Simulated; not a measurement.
# The vacancy V_Ge in ThGeO4 (I4_1/amd) at charge 0, part 2 of 2

How does the lattice of ThGeO4 (I4_1/amd) respond to V_Ge at charge 0, and which states lie at the filling edge? The model is a cell of 48 host atoms with 1 Ge taken out.

Plane-wave PAW DFT, PBEsol; relaxation and single points of a defect supercell.

So far: Starting point; Geometry, PBEsol.

## 2. Geometry, PBEsol (continued)

Level of this step: plane-wave PAW DFT, PBEsol; relaxation of all atoms of a defect supercell.

Relaxation path:

```
step  energy less that of the first step (eV)  largest force component (eV/Å)
   1                                   0.0000                          2.3366
   2                                  -1.2041                          2.3502
   3                                  -1.7158                          1.2822
   4                                  -1.9203                          0.2536
   5                                  -1.9413                          0.0756
   6                                  -1.9424                          0.0133
```

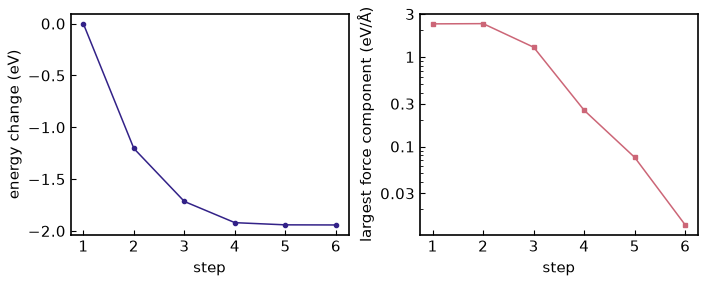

Energy and largest force along the relaxation.

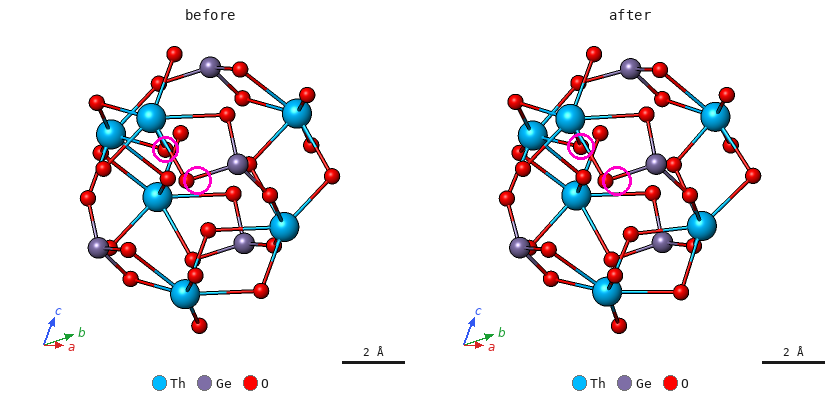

Before and after: the atoms that start within 5 Å of the centre. O18, which moves most, is ringed if it is among them. A ring with no atom in it marks the empty centre.

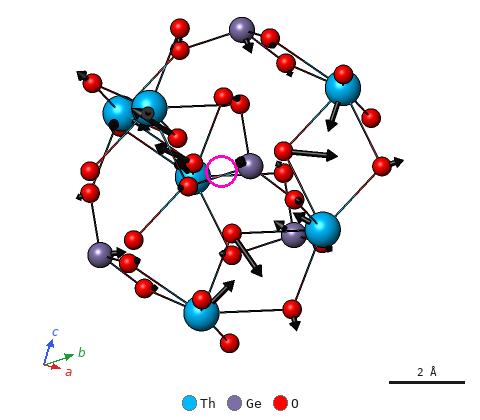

Displacements in the relaxation from the typed sites near the centre, exaggerated, the mean shift taken out; the longest in the cell stands for 0.17 Å. A ring marks the centre wherever it is empty.

The atoms that moved most (Å, from the sites as typed, ahead of the random displacement, the mean shift of all atoms taken out):

```
atom      dx      dy      dz  length
 O18  -0.001   0.071  -0.153   0.169
 O33   0.069  -0.001   0.153   0.168
 O46  -0.069   0.000   0.153   0.168
 O29   0.000  -0.069  -0.153   0.168
 Th5   0.000   0.112  -0.027   0.115
 Th8   0.112  -0.001   0.026   0.115
 Th6  -0.111  -0.001   0.027   0.114
 Th7   0.000  -0.111  -0.027   0.114
```

The largest force component ends at 0.0133 eV/Å, within the tolerance of 0.02 eV/Å. The energy fell by 1.94 eV, counted from the randomly displaced start.

Neighbours of the ideal centre at the end:

```
atom  distance (Å)
 O46         1.913
 O29         1.917
 O18         1.923
 O33         1.925
 Th4         3.191
 Th2         3.192
 O25         3.643
 O42         3.646
 O39         3.650
 O20         3.654
```

## 3. Single point

The relaxed structure is kept and the sampling changed to a 2×2×2 shifted mesh. This run also reports how far each state near the gap is spread.

The sampling is now a 2×2×2 shifted mesh.

File q0.point/input.yaml:

```yaml
crystal:
  checkpoint: "../q0.relax_smeared.run"
  host: checkpoint
basis:
  ecutwfc: 420
  xc_grid: 2
hamiltonian:
  xc: pbesol
kpoints:
  mp_grid: { grid: [2, 2, 2], shift: [0.5, 0.5, 0.5] }
scf:
  occupations: { method: fermi_dirac, width: 0.01 }
  max_iter: 60
output:
  forces: true
  eigenvalues: true
  charged_corrections:
    epsilon: [3.93, 3.93, 4.27]
    static_epsilon: [14.55, 14.55, 13.71]
    defect_position: [0.5, 0.5, 0.5]
  eigenstates: { localisation: true }
  populations: true
  band_densities: [{ bands: [v1, v1] }, { bands: [c1, c1] }]
  write_density: true
  write_potential: true
  volumetric_format: npy
checkpoint:
  read: "../q0.relax_smeared.run"
  write: "../q0.point.run"
  compress: false
  write_wavefunctions: false
  write_every: 100000
```

Command:

```
dft run input.yaml --threads 4 --pin off --max-ram 7536MiB --backend cpu --events-out ev --progress --plain --runs-dir out
```

Numbers of over 12 decimals in the logs are rounded to 6 here.

Log:

```text
[...]
crystal.checkpoint: the structure is that of <dir>, a `relax` run, at its step 6: its result, under pbesol at a charge of 0 e; 47 atoms read, 0 with a starting moment; crystal.structure_sha256 for this input is
Th: projections on atomic orbitals take those of the free atom [Xe 4f14 5d10] 5f0 6s2 6p6 6d2 7s2, of charge +0.00 (hamiltonian.pseudopotentials.projection_atoms); [...]
[...]
Crystal: 47 atoms, lattice volume = 684.155 Å³
Basis set: ecut = 420 eV, 13357 PW (Γ), exchange–correlation on 144×144×144 points (8 copies of the dense FFT grid, shifted against one another)
Bands: 240, of which v1, the nominal top of the filled ones, is band 193 counted from 1 (192 counted from 0)
Symmetry: 1 space group operations
[...]
k-points: 4 of 8 (time reversal used)
[...]
Stability of the state it starts from, as read at its close in the unpolarized treatment: not read negative (Ritz values of 1 − χ₀K, real part plus size of imaginary part, from 1.1 to 1.1, by its mixing steps under no symmetry)
[...]
iter 1 solved again at ethr=3.85e-5 eV; its pass at ethr=3.10e-3 eV (dr2=1.48e-1 eV) is discarded
[...]
SCF iter   9: F=-152212.160209 eV  HF=-152212.160209 eV  |F-HF|=2.41e-8  |Δ(HF+E_count)|=   2.17e-8  Δρ=2.12e-6  dr2=2.93e-8  ethr=2.59e-11  ⟨swp⟩=14.8  Hψ=6948  notcnv=0
SCF 1 converged in 9 iterations: F = -152212.160209 eV  dr2 = 2.93e-8
[...]
SCF converged after 9 iterations
Free energy (F): -152212.160209 eV
[...]
Internal energy: -152212.159047 eV  (E = F + TS)
E sigma→0 (E₀):  -152212.159628 eV
Entropy (-TS):   -0.001162 eV (-0.025 meV/atom)
Fermi energy:    7.156356 eV
[...]
--- Forces (eV/Å), atoms counted from 1 ---
  atom   1  Th    -0.00650094     0.00387196     0.00009703
  atom   2  Th     0.00434051     0.00695635     0.08654096
  [... 1 atom left out ...]
  atom   4  Th    -0.00397451    -0.00854595    -0.09150681
  [... 13 atoms left out ...]
  atom  18  O      0.01031111     0.00588966    -0.09435157
  [... 1 atom left out ...]
  atom  20  O     -0.01769969     0.00099875    -0.06753739
  [... 4 atoms left out ...]
  atom  25  O      0.00847208    -0.00355336    -0.06728668
  [... 3 atoms left out ...]
  atom  29  O     -0.01241866    -0.00636456    -0.09624349
  [... 3 atoms left out ...]
  atom  33  O      0.00959267     0.01541751     0.09817471
  [... 5 atoms left out ...]
  atom  39  O      0.00513208    -0.00865536     0.06362372
  [... 2 atoms left out ...]
  atom  42  O     -0.00183707     0.01782336     0.06626397
  [... 3 atoms left out ...]
  atom  46  O     -0.00696581    -0.00989068     0.09655626
  [... 1 atom left out ...]
  max |Σ_I F_I| component: 5.61e-5 eV/Å
--- Band table (eV) ---
[...]
[... further k-points left out ...]
--- Löwdin populations: 47 sites ---
  site symbol       q [e]
     0     Th     10.8207
     1     Th     10.8486
  [... 1 atom left out ...]
     3     Th     10.8488
  [... 13 atoms left out ...]
    17      O      6.3329
  [... 1 atom left out ...]
    19      O      6.5709
  [... 4 atoms left out ...]
    24      O      6.5712
  [... 3 atoms left out ...]
    28      O      6.3331
  [... 3 atoms left out ...]
    32      O      6.3332
  [... 5 atoms left out ...]
    38      O      6.5712
  [... 2 atoms left out ...]
    41      O      6.5707
  [... 3 atoms left out ...]
    45      O      6.3328
  [... 1 atom left out ...]
  spilling = 0.003866 (of n_electrons = 386.000000)
--- Band densities, each state counted as filled ---
  window                                       electrons  max residual (eV)  cut levels
  bands: [v1, v1]                               2.000000             1.8e-9           0
  bands: [c1, c1]                               2.000000             1.7e-6           0
```

Elapsed: 63 s, on 4 threads of Arm Neoverse V1, shared host; peak memory 3.2 GiB; 4 min of CPU time.

Under PBEsol at a 2×2×2 shifted mesh the largest force component on this structure is 0.10 eV/Å.

States next to the filling edge at the first k-point, on the run's own zero (eigenstates.tsv). The participation number counts the atoms that a state is spread over, of 47; bands count from 0.

```
spin  band  energy (eV)  occupation  participation  largest share on  share
both   187        6.851        2.00           27.5               O35   0.06
both   188        6.965        2.00           25.8               O33   0.08
both   189        6.997        2.00           25.1               O29   0.08
both   190        7.038        2.00           21.8               O46   0.10
both   191        7.042        2.00           13.8               O29   0.15
both   192        7.111        1.98           15.8               O46   0.12
both   193        7.210        0.01           16.6               O33   0.11
both   194        7.242        0.00           15.4               O46   0.12
both   195       11.512        0.00           42.3              Ge13   0.05
both   196       12.140        0.00           28.0              Ge13   0.08
both   197       12.295        0.00           18.7               Th3   0.14
```

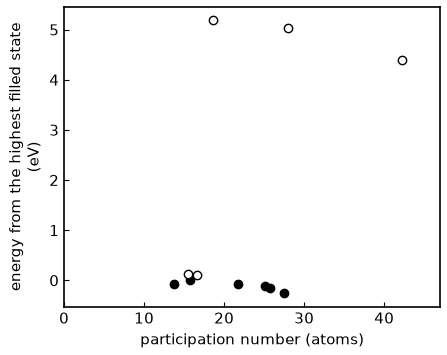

States next to the filling edge at the first k-point: energy against spread. Filled marks are occupied, open marks empty.

Under PBEsol at the first k-point of a 2×2×2 shifted mesh, the highest filled state is spread over 16 of 47 atoms, and the lowest empty one, 0.10 eV above it, is spread over 17 of 47 atoms.

Valence electrons by atom (Löwdin), nearest atoms first, with the excess over far atoms of the same element, which can also hold differences between inequivalent host sites (the log counts sites from 0):

```
atom  distance from the centre (Å)  electrons  excess
 O46                          1.91      6.333  -0.264
 O29                          1.92      6.333  -0.264
 O18                          1.92      6.333  -0.264
 O33                          1.92      6.333  -0.264
 Th4                          3.19     10.849   0.028
 Th2                          3.19     10.849   0.028
 O25                          3.64      6.571  -0.026
 O42                          3.65      6.571  -0.026
```

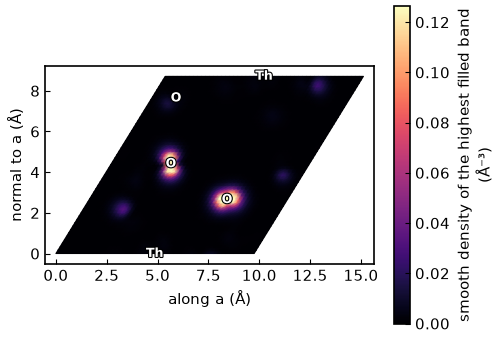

Smooth density of the highest filled band in the ac plane at fractional y = 0.500, through the centre, with atoms of Th and O within 0.45 Å of it.

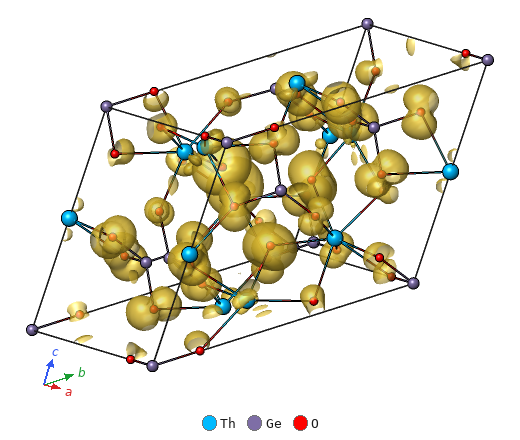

Surface of smooth density of the highest filled band = 0.0074 Å⁻³, which holds about 70 % of the integral of its size.

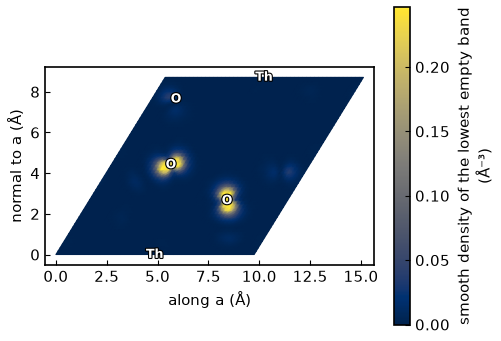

Smooth density of the lowest empty band in the ac plane at fractional y = 0.500, through the centre, with atoms of Th and O within 0.45 Å of it.

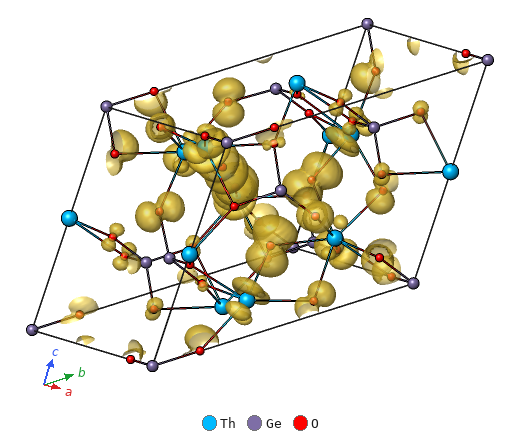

Surface of smooth density of the lowest empty band = 0.011 Å⁻³, which holds about 70 % of the integral of its size.

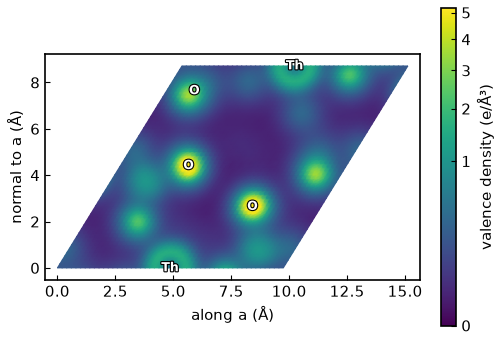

Valence density in the ac plane at fractional y = 0.500, through the centre, with atoms of Th and O within 0.45 Å of it. It is the smooth field of the valence electrons, not physical close to the nuclei. The colour scale is stretched toward low values.

## 4. A variation

The first relaxation is repeated from another random start, with a change in its input.

File q0.try1/input.yaml:

```yaml
crystal:
  lattice:
    - [0.0, 7.23753662, 6.53044721]
    - [7.23753662, 0.0, 6.53044721]
    - [7.23753662, 7.23753662, 0.0]
  atoms:
    - { symbol: Th, position: [0.0, 0.0, 0.5] }
    - { symbol: Th, position: [0.25, 0.25, 0.75] }
[... 1 atom line left out ...]
    - { symbol: Th, position: [0.75, 0.75, 0.25] }
[... 13 atom lines left out ...]
    - { symbol: O, position: [0.50179468, 0.31917169, 0.68082831] }
[... 1 atom line left out ...]
    - { symbol: O, position: [0.12679468, 0.44417169, 0.87320532] }
[... 4 atom lines left out ...]
    - { symbol: O, position: [0.44417169, 0.12679468, 0.55582831] }
[... 3 atom lines left out ...]
    - { symbol: O, position: [0.31917169, 0.50179468, 0.49820532] }
[... 3 atom lines left out ...]
    - { symbol: O, position: [0.49820532, 0.68082831, 0.50179468] }
[... 2 atom lines left out ...]
    - { symbol: O, position: [0.12320532, 0.80582831, 0.69417169] }
[... 2 atom lines left out ...]
    - { symbol: O, position: [0.87320532, 0.55582831, 0.44417169] }
[... 1 atom line left out ...]
    - { symbol: O, position: [0.30582831, 0.62320532, 0.87679468] }
    - { symbol: O, position: [0.55582831, 0.87320532, 0.12679468] }
[... 3 atom lines left out ...]
    - { symbol: O, position: [0.68082831, 0.49820532, 0.31917169] }
    - { symbol: O, position: [0.93082831, 0.74820532, 0.56917169] }
  host:
    repeats: [1, 1, 1]
    atoms:
      - { symbol: Th, position: [0.0, 0.0, 0.5] }
      - { symbol: Th, position: [0.25, 0.25, 0.75] }
      # ... 46 more atoms of the perfect host
basis:
  ecutwfc: 420
  xc_grid: 2
hamiltonian:
  xc: pbesol
kpoints:
  mp_grid: { grid: [1, 1, 1] }
scf:
  occupations: { method: fermi_dirac, width: 0.01 }
  max_iter: 60
output:
  forces: true
  charged_corrections:
    epsilon: [3.93, 3.93, 4.27]
    static_epsilon: [14.55, 14.55, 13.71]
    defect_position: [0.5, 0.5, 0.5]
relax:
  f_tol: 0.05
  max_steps: 40
  random_displacement: { amplitude: 0.05, seed: 2065 }
```

Log:

```text
[...]
Crystal: 47 atoms, lattice volume = 684.155 Å³
Basis set: ecut = 420 eV, 13357 PW (Γ), exchange–correlation on 144×144×144 points (8 copies of the dense FFT grid, shifted against one another)
Bands: 240, of which v1, the nominal top of the filled ones, is band 193 counted from 1 (192 counted from 0)
Symmetry: 1 space group operations
k-points: 1
[...]
SCF iter   1: F=—  HF=-152210.937427 eV  |F-HF|=—  |Δ(HF+E_count)|=         —  Δρ=2.43e-2  dr2=3.32e0  ethr=1.77e-3  ⟨swp⟩=7.0  Hψ=888  notcnv=0  defer=34
[...]
SCF iter  30: F=-152210.278420 eV  HF=-152210.278449 eV  |F-HF|=2.90e-5  |Δ(HF+E_count)|=   5.97e-7  Δρ=9.65e-5  dr2=4.00e-5  ethr=1.62e-8  ⟨swp⟩=2.0  Hψ=530  notcnv=0
SCF 1 converged in 30 iterations: F = -152210.278420 eV  dr2 = 4.00e-5
[...]
relax step   1: F+E_penalty+E_count = -152210.27842015 eV  Δ(F+E_penalty+E_count) = +0.000e0 eV  max|allowed force component| = 2.761e0 eV/Å  Δτ_max = 0.0000 Å  (30 SCF iters, dr2 threshold 6.25e-5 eV, accepted)
[...]
relax step   2: F+E_penalty+E_count = -152211.93019558 eV  Δ(F+E_penalty+E_count) = -1.652e0 eV  max|allowed force component| = 1.251e0 eV/Å  Δτ_max = 0.1938 Å  (14 SCF iters, dr2 threshold 1.00e-4 eV, accepted)
[...]
relax step   5: F+E_penalty+E_count = -152212.45221092 eV  Δ(F+E_penalty+E_count) = -5.886e-3 eV  max|allowed force component| = 3.386e-2 eV/Å  Δτ_max = 0.0154 Å  (11 SCF iters, accepted)
NSCF: frozen V_eff on 1 k-points
[...]
SCF converged after 11 iterations
Free energy (F): -152212.452211 eV
[...]
[... 13 atoms left out ...]
  atom  18  O      0.00086938    -0.00916756    -0.00443731
  [... 1 atom left out ...]
  atom  20  O      0.00889505     0.00002880    -0.00730253
  [... 4 atoms left out ...]
  atom  25  O     -0.00738352     0.00043550    -0.00709168
  [... 3 atoms left out ...]
  atom  29  O      0.00081372     0.01030724    -0.00166876
  [... 3 atoms left out ...]
  atom  33  O     -0.01083258    -0.00065936    -0.00392130
  [... 5 atoms left out ...]
  atom  39  O     -0.00020122     0.00555122     0.00608052
  [... 2 atoms left out ...]
  atom  42  O      0.00132341    -0.00850320     0.00426746
  [... 3 atoms left out ...]
  atom  46  O      0.00694601    -0.00009493    -0.00190469
  [... 1 atom left out ...]
  max |Σ_I F_I| component: 1.67e-4 eV/Å
--- Band table (eV) ---
[...]
--- Relaxed structure (5 steps of the walk, 5 accepted, 0 SCFs on fresh bases) ---
  F+E_penalty+E_count = -152212.45221092 eV   max|allowed force component| = 3.386e-2 eV/Å
  atoms:
    - { symbol: Th, position: [0.000293, 9.984890241725091e-5, 0.499662] }
    - { symbol: Th, position: [0.255990, 0.256035, 0.743841] }
    [... 1 atom left out ...]
    - { symbol: Th, position: [0.744273, 0.744285, 0.255639] }
    [... 13 atoms left out ...]
    - { symbol: O, position: [0.495417, 0.302858, 0.696886] }
    [... 1 atom left out ...]
    - { symbol: O, position: [0.124385, 0.444563, 0.875531] }
    [... 4 atoms left out ...]
    - { symbol: O, position: [0.444646, 0.124332, 0.555309] }
    [... 3 atoms left out ...]
    - { symbol: O, position: [0.302902, 0.495260, 0.504488] }
    [... 3 atoms left out ...]
    - { symbol: O, position: [0.505118, 0.697510, 0.494845] }
    [... 5 atoms left out ...]
    - { symbol: O, position: [0.876059, 0.555703, 0.444113] }
    [... 2 atoms left out ...]
    - { symbol: O, position: [0.555889, 0.875968, 0.123722] }
    [... 3 atoms left out ...]
    - { symbol: O, position: [0.697460, 0.505086, 0.302458] }
    [... 1 atom left out ...]
[key lines of the parts left out:]
Fermi energy:    7.256195 eV
```

The job ended after 40 s (4 threads; peak memory 0.94 GiB).

What was changed: loose forces. The energy moves by 0.4 meV alone, so this change doesn't matter here.

From the caveats of place-levels on the PBEsol run of this state at a 2×2×2 shifted mesh, each cut to its opening words:

- charge 0: its alignment with the host at atomic sites is doubtful: the cell is too small to show whether the defect's potential has decayed: take a larger one

## 5. What came out

| Quantity | Value |
| --- | --- |
| charge | 0 |
| total moment | none, the run has no spin polarisation |
| energy over the lowest state of this charge, uncorrected | 0.19 eV |
| energy gained in the first finished relaxation of this state as set up | 1.94 eV, from the randomly displaced start |
| largest displacement from the ideal sites | 0.17 Å |
| atoms nearest to the centre | O 1.91, O 1.92, O 1.92, O 1.92, Th 3.19, Th 3.19 Å |
| highest filled state at the first k-point | spread over 16 of 47 atoms |
| lowest empty state at the first k-point | 0.10 eV above it, spread over 17 of 47 atoms |

What this shows: At charge 0 the cell relaxes by 1.94 eV from its start (a figure that depends in part on that start) in its first finished relaxation; after the last one (PBEsol) atoms stand up to 0.17 Å from the ideal sites; at the first k-point the highest filled state is spread over 16 of 47 atoms and the lowest empty one lies 0.10 eV above it. place-levels (PBEsol) holds charge 0 at 2 μB (lowest) and 0 μB (0.19 eV over the lowest), and puts (0/−1) at 0.07 eV above the valence top, with a gap of 3.90 eV. Another run of this charge, with another spin or start, lies 0.19 eV lower under PBEsol at a 2×2×2 shifted mesh, a margin that sampling or further relaxation can turn. The energy fell by 1.942 eV from the randomly displaced start; against the sites as typed, O18 ends farthest off, by 0.17 Å, once the mean shift is taken out. Fixed occupations did not converge here, and a width of 0.01 eV did. Keep in mind: PBEsol makes the gap too small and tends to spread out bound carriers; spin–orbit coupling, which can matter with heavy atoms, is left out.

[Logs are printed without paths, hosts, clocks, repeated set-up lines and the standing remarks that a program may print on its own settings, such as how far it seeks lower states.]

[Hosts, paths, dates, database ids (printed as entryN), source tags and the programs' standing remarks are cut or masked in the printed files.]

[A defect's name tells the site on which it was built; relaxed atoms can leave that site.]

[For some hosts the program warned that the k-mesh of the response run may be too coarse for force constants and the static dielectric constant; such warnings are not shown here.]
